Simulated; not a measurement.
# B₂H₂O₂F₄: molecular dynamics (part 1 of 2)

The run: molecular dynamics of B₂H₂O₂F₄, SMILES F[B-]1(F)[OH+][B-](F)(F)[OH+]1. Method and program: RKS revPBE-d3bj/def2-SVP.

The geometry comes from this level: PBE0-D4/def2-TZVP. Figures and captions count atoms from 1; the log counts them from 0 in places.

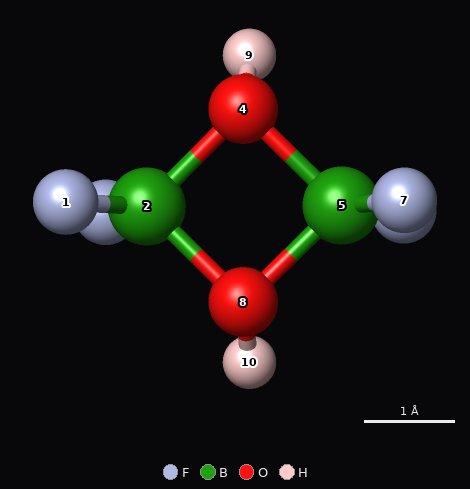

Figure 1. The structure as given in the input (ball-and-stick view, seen on its broad side; atoms are numbered from 1 in the order of the input). Bond lengths as drawn: B–F 1.33 to 1.35 Å, B–O 1.55 Å and H–O 0.96 Å.

### Input
```yaml
crystal:
  periodic: [false, false, false]
  atoms:
    - {symbol: F, position_ang: [0.141917, -2.247160, -0.171955]}
    - {symbol: B, position_ang: [-0.328130, -1.046925, 0.167844]}
    - {symbol: F, position_ang: [-1.475536, -1.018822, 0.881830]}
    - {symbol: O, position_ang: [0.759150, -0.148849, 0.806136]}
    - {symbol: B, position_ang: [0.547559, 0.915108, -0.298109]}
    - {symbol: F, position_ang: [-0.135205, 1.984249, 0.168662]}
    - {symbol: F, position_ang: [1.664369, 1.163981, -0.982047]}
    - {symbol: O, position_ang: [-0.385326, -0.075527, -1.035989]}
    - {symbol: H, position_ang: [0.557482, 0.153104, 1.698541]}
    - {symbol: H, position_ang: [-1.263182, 0.269740, -1.231914]}
basis:
  gaussian: {orbitals: def2-SVP}
hamiltonian: {xc: {name: revPBE}, dispersion: d3bj}
md: {timestep: 0.5 fs, n_steps: 20, ensemble: nvt_nose_hoover, temperature: 1000, initial_velocities: maxwell_boltzmann, seed: 226}
```

Launch command:
```bash
dft run in.yaml --threads 4 --pin off --events-out ev --progress --plain --max-ram 11315MiB
```

### Output
```
Functional definition: revPBE
  name "revPBE"
  cite "Zhang & Yang, Phys. Rev. Lett. 80, 890 (1998) doi:10.1103/PhysRevLett.80.890"
  cite "Perdew, Burke & Ernzerhof, Phys. Rev. Lett. 77, 3865 (1996) doi:10.1103/PhysRevLett.77.3865"
  parameter kappa = 1.245
  parameter beta = 0.06672455060314922
  exchange = pbe_x(kappa = kappa, mu = beta*pi^2/3)
  correlation = pbe_c(beta = beta)
1302 factors; their error is unknown
mean field evaluation 1: about -16330.1193 eV, gradient 7.3e1 eV
mean field evaluation 2: about -16318.0009 eV, gradient 1.1e2 eV
mean field evaluation 4: about -16338.1468 eV, gradient 3.5e0 eV
mean field evaluation 8: about -16338.1591 eV, gradient 4.7e-2 eV
mean field -16338.09917846 eV, -600.4140704472 hartree, gradient 7.8e-5 eV, S^2 0.000000; 0 other end points of the search recorded, 0 dependent functions left out
the calculation of the forces begins
reference -16338.09921854 eV, -600.4140719200 hartree; 32, 32 occupied and 90, 90 virtual orbitals, 1302 factors
md step     0: t =     0.00 fs  T =  1000.0 K  F+E_penalty+E_count = -16338.57874553 eV  E_kin = 1.034080 eV  conserved = -16337.54466554 eV  (24 SCF iters)
these checks for a lower state are left out or cut short: starts, cluster_reference, orbital_swaps, neighbouring_geometries, increment
1302 factors; their error is unknown
mean field evaluation 16: about -16338.1358 eV, gradient 1.9e0 eV
mean field -16338.08034984 eV, -600.4133785080 hartree, gradient 7.3e-6 eV, S^2 0.000000; 0 other end points of the search recorded, 0 dependent functions left out
[... from here on the field's lines of each further geometry are left out, up to the last ...]
md step     1: t =     0.50 fs  T =   981.8 K  F+E_penalty+E_count = -16338.55944073 eV  E_kin = 1.015209 eV  conserved = -16337.54423208 eV  (28 SCF iters, 3 dispersion substeps)
md step     2: t =     1.00 fs  T =   948.6 K  F+E_penalty+E_count = -16338.52436516 eV  E_kin = 0.980930 eV  conserved = -16337.54343675 eV  (28 SCF iters, 3 dispersion substeps)
md step     3: t =     1.50 fs  T =   912.1 K  F+E_penalty+E_count = -16338.48598875 eV  E_kin = 0.943224 eV  conserved = -16337.54276950 eV  (28 SCF iters, 3 dispersion substeps)
md step     4: t =     2.00 fs  T =   881.8 K  F+E_penalty+E_count = -16338.45454181 eV  E_kin = 0.911836 eV  conserved = -16337.54271823 eV  (28 SCF iters, 3 dispersion substeps)
md step     5: t =     2.50 fs  T =   858.5 K  F+E_penalty+E_count = -16338.43095758 eV  E_kin = 0.887722 eV  conserved = -16337.54326078 eV  (28 SCF iters, 3 dispersion substeps)
md step     6: t =     3.00 fs  T =   834.9 K  F+E_penalty+E_count = -16338.40717324 eV  E_kin = 0.863328 eV  conserved = -16337.54388866 eV  (28 SCF iters, 3 dispersion substeps)
md step     7: t =     3.50 fs  T =   802.1 K  F+E_penalty+E_count = -16338.37347881 eV  E_kin = 0.829420 eV  conserved = -16337.54412675 eV  (28 SCF iters, 3 dispersion substeps)
md step     8: t =     4.00 fs  T =   756.1 K  F+E_penalty+E_count = -16338.32568109 eV  E_kin = 0.781898 eV  conserved = -16337.54388298 eV  (27 SCF iters, 3 dispersion substeps)
md step     9: t =     4.50 fs  T =   699.8 K  F+E_penalty+E_count = -16338.26686862 eV  E_kin = 0.723645 eV  conserved = -16337.54336162 eV  (28 SCF iters, 3 dispersion substeps)
md step    10: t =     5.00 fs  T =   640.2 K  F+E_penalty+E_count = -16338.20462935 eV  E_kin = 0.661992 eV  conserved = -16337.54282161 eV  (27 SCF iters, 3 dispersion substeps)
md step    11: t =     5.50 fs  T =   585.0 K  F+E_penalty+E_count = -16338.14714176 eV  E_kin = 0.604945 eV  conserved = -16337.54243412 eV  (28 SCF iters, 3 dispersion substeps)
md step    12: t =     6.00 fs  T =   540.0 K  F+E_penalty+E_count = -16338.10040784 eV  E_kin = 0.558443 eV  conserved = -16337.54226363 eV  (28 SCF iters, 3 dispersion substeps)
md step    13: t =     6.50 fs  T =   507.9 K  F+E_penalty+E_count = -16338.06709810 eV  E_kin = 0.525163 eV  conserved = -16337.54230329 eV  (29 SCF iters, 3 dispersion substeps)
md step    14: t =     7.00 fs  T =   487.9 K  F+E_penalty+E_count = -16338.04655546 eV  E_kin = 0.504486 eV  conserved = -16337.54251607 eV  (30 SCF iters, 3 dispersion substeps)
md step    15: t =     7.50 fs  T =   476.8 K  F+E_penalty+E_count = -16338.03536546 eV  E_kin = 0.493048 eV  conserved = -16337.54285343 eV  (29 SCF iters, 3 dispersion substeps)
md step    16: t =     8.00 fs  T =   469.6 K  F+E_penalty+E_count = -16338.02819863 eV  E_kin = 0.485593 eV  conserved = -16337.54324207 eV  (29 SCF iters, 3 dispersion substeps)
md step    17: t =     8.50 fs  T =   460.6 K  F+E_penalty+E_count = -16338.01910024 eV  E_kin = 0.476299 eV  conserved = -16337.54354840 eV  (27 SCF iters, 3 dispersion substeps)
md step    18: t =     9.00 fs  T =   445.8 K  F+E_penalty+E_count = -16338.00366317 eV  E_kin = 0.460952 eV  conserved = -16337.54357962 eV  (29 SCF iters, 3 dispersion substeps)
md step    19: t =     9.50 fs  T =   425.2 K  F+E_penalty+E_count = -16337.98188115 eV  E_kin = 0.439669 eV  conserved = -16337.54320884 eV  (29 SCF iters, 3 dispersion substeps)
the calculation of the forces begins
reference -16337.49204282 eV, -600.3917586238 hartree; 32, 32 occupied and 90, 90 virtual orbitals, 1302 factors
1302 factors; their error is unknown
mean field evaluation 192: about -16337.4920 eV, gradient 2.0e-5 eV
mean field -16337.49200249 eV, -600.3917571416 hartree, gradient 1.1e-5 eV, S^2 0.000000; 1 other end points of the search recorded, 0 dependent functions left out
the calculation of the forces begins
reference -16337.49204282 eV, -600.3917586238 hartree; 32, 32 occupied and 90, 90 virtual orbitals, 1302 factors
md step    20: t =    10.00 fs  T =   404.5 K  F+E_penalty+E_count = -16337.95975198 eV  E_kin = 0.418301 eV  conserved = -16337.54258367 eV  (28 SCF iters, 3 dispersion substeps)
```

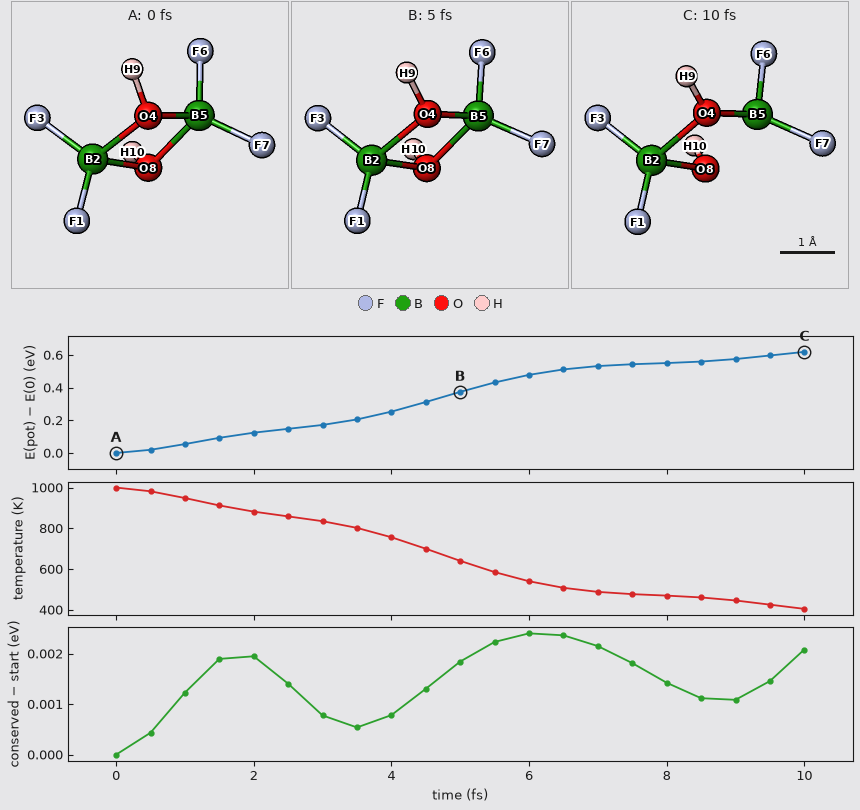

Figure 2. Frames of the molecular dynamics (ball-and-stick, seen at an oblique angle) above the curves, on which the letters mark them. The trajectory kept here has 21 frames over 10 fs. The temperature starts at 1000 K, ranges from 405 to 1000 K and averages 495 K over the second half. The potential energy ends 0.619 eV above its first value. The conserved quantity stays within 0.0024 eV. After an unweighted best fit of the last frame on the first, the root-mean-square displacement is 0.14 Å, and H9 has moved furthest (0.30 Å).

```
Total energy: -16337.95979231 eV, -600.4089481007 hartree
Atom 0 at     0.146453    -2.243522    -0.199930 Å, force     0.440524    -0.742416    -0.295080 eV/Å
Atom 1 at    -0.356767    -1.065677     0.142020 Å, force    -0.158154     0.699391    -0.674323 eV/Å
Atom 2 at    -1.449273    -1.027806     0.896027 Å, force    -1.239908    -0.128937     0.898713 eV/Å
Atom 3 at     0.793221    -0.162608     0.907826 Å, force    -0.267809    -0.474396    -2.304488 eV/Å
Atom 4 at     0.609814     0.859485    -0.192285 Å, force    -1.250918     2.586809    -1.039834 eV/Å
Atom 5 at    -0.134085     2.021399     0.065482 Å, force     0.159587    -0.931558     0.823999 eV/Å
Atom 6 at     1.665178     1.195045    -0.961659 Å, force     0.620949    -0.951253     0.218578 eV/Å
Atom 7 at    -0.492564    -0.075530    -1.090324 Å, force     3.678345    -1.653870     1.737041 eV/Å
Atom 8 at     0.773186    -0.146855     1.869699 Å, force    -0.213369     0.586867     0.426280 eV/Å
Atom 9 at    -1.294961     0.400828    -1.192497 Å, force    -1.769247     1.009363     0.209114 eV/Å
Dipole moment:    -0.178558    -0.011429     0.423707 e Å
```

### Trajectory as extended XYZ (Å, eV, eV/Å), 20 of the 21 frames kept, from step=0 to step=20
```
10
Properties=species:S:1:pos:R:3:forces:R:3 step=0 time_fs=0.0 energy=-16338.57875 temperature=1000.0
F     0.1419   -2.2472   -0.1720    0.3183  -0.7932  -0.2294
B    -0.3281   -1.0469    0.1678   -0.0497   0.0895   0.0348
F    -1.4755   -1.0188    0.8818   -0.6569   0.0403   0.4097
O     0.7591   -0.1488    0.8061    0.6366  -0.2721   0.0509
B     0.5476    0.9151   -0.2981   -0.0916  -0.0046   0.0571
F    -0.1352    1.9842    0.1687   -0.4080   0.5981   0.2772
F     1.6644    1.1640   -0.9820    0.7425   0.1572  -0.4551
O    -0.3853   -0.0755   -1.0360    0.2271  -0.2458  -0.6083
H     0.5575    0.1531    1.6985   -0.1654   0.2028   0.5434
H    -1.2632    0.2697   -1.2319   -0.5529   0.2277  -0.0802
10
Properties=species:S:1:pos:R:3:forces:R:3 step=1 time_fs=0.5 energy=-16338.55944 temperature=981.8
F     0.1413   -2.2452   -0.1728    0.3930  -0.9523  -0.2756
B    -0.3288   -1.0504    0.1670   -0.1031   0.3222  -0.0037
F    -1.4730   -1.0192    0.8816   -0.7237   0.0188   0.4681
O     0.7605   -0.1487    0.8114    0.5701  -0.3461  -0.0212
B     0.5541    0.9091   -0.2928   -0.4332   0.2585   0.1017
F    -0.1352    1.9865    0.1631   -0.3138   0.4282   0.2626
F     1.6629    1.1658   -0.9804    0.8693   0.1013  -0.4956
O    -0.3927   -0.0747   -1.0393    1.2451  -0.6186  -0.2302
H     0.5702    0.1304    1.7154   -0.1543   0.2291   0.4211
H    -1.2531    0.2713   -1.2335   -1.3494   0.5589  -0.2272
10
Properties=species:S:1:pos:R:3:forces:R:3 step=2 time_fs=1.0 energy=-16338.52436 temperature=948.6
F     0.1408   -2.2433   -0.1737    0.4669  -1.1084  -0.3213
B    -0.3295   -1.0538    0.1662   -0.1609   0.5512  -0.0408
F    -1.4705   -1.0195    0.8815   -0.7881  -0.0027   0.5255
O     0.7620   -0.1486    0.8166    0.4911  -0.3958   0.0097
B     0.5606    0.9032   -0.2875   -0.7606   0.5208   0.1373
F    -0.1353    1.9888    0.1576   -0.2222   0.2621   0.2527
F     1.6616    1.1677   -0.9789    0.9887   0.0463  -0.5326
O    -0.4000   -0.0740   -1.0426    2.1253  -0.9552   0.1093
H     0.5826    0.1083    1.7334   -0.1266   0.2313   0.2057
H    -1.2462    0.2742   -1.2357   -2.0137   0.8504  -0.3453
10
Properties=species:S:1:pos:R:3:forces:R:3 step=3 time_fs=1.5 energy=-16338.48599 temperature=912.1
F     0.1403   -2.2416   -0.1747    0.5390  -1.2590  -0.3655
B    -0.3302   -1.0571    0.1654   -0.2215   0.7726  -0.0768
F    -1.4682   -1.0199    0.8814   -0.8504  -0.0239   0.5818
O     0.7635   -0.1485    0.8218    0.4085  -0.4339   0.1144
B     0.5669    0.8973   -0.2821   -1.0682   0.7785   0.1615
F    -0.1354    1.9911    0.1520   -0.1348   0.1030   0.2486
F     1.6604    1.1695   -0.9774    1.0985  -0.0078  -0.5645
O    -0.4069   -0.0735   -1.0459    2.7031  -1.1835   0.3679
H     0.5946    0.0868    1.7518   -0.0913   0.2233  -0.0721
H    -1.2442    0.2792   -1.2387   -2.3829   1.0307  -0.3953
10
Properties=species:S:1:pos:R:3:forces:R:3 step=4 time_fs=2.0 energy=-16338.45454 temperature=881.8
F     0.1399   -2.2400   -0.1757    0.6078  -1.4010  -0.4069
B    -0.3310   -1.0602    0.1646   -0.2827   0.9821  -0.1118
F    -1.4659   -1.0202    0.8815   -0.9105  -0.0448   0.6371
O     0.7651   -0.1485    0.8270    0.3303  -0.4712   0.2546
B     0.5730    0.8917   -0.2767   -1.3511   1.0280   0.1724
F    -0.1355    1.9934    0.1466   -0.0532  -0.0468   0.2510
F     1.6594    1.1714   -0.9759    1.1964  -0.0610  -0.5898
O    -0.4133   -0.0731   -1.0492    2.8709  -1.2489   0.5173
H     0.6064    0.0658    1.7700   -0.0567   0.2175  -0.3730
H    -1.2478    0.2866   -1.2426   -2.3511   1.0459  -0.3509
10
Properties=species:S:1:pos:R:3:forces:R:3 step=5 time_fs=2.5 energy=-16338.43096 temperature=858.5
F     0.1395   -2.2386   -0.1767    0.6718  -1.5309  -0.4446
B    -0.3318   -1.0631    0.1637   -0.3423   1.1754  -0.1463
F    -1.4638   -1.0206    0.8815   -0.9681  -0.0649   0.6908
O     0.7667   -0.1486    0.8323    0.2620  -0.5143   0.3914
B     0.5788    0.8862   -0.2712   -1.6050   1.2662   0.1689
F    -0.1356    1.9958    0.1411    0.0215  -0.1859   0.2599
F     1.6585    1.1732   -0.9746    1.2801  -0.1138  -0.6069
O    -0.4194   -0.0729   -1.0523    2.6363  -1.1422   0.5584
H     0.6181    0.0453    1.7874   -0.0292   0.2223  -0.6585
H    -1.2571    0.2965   -1.2474   -1.9272   0.8880  -0.2132
```
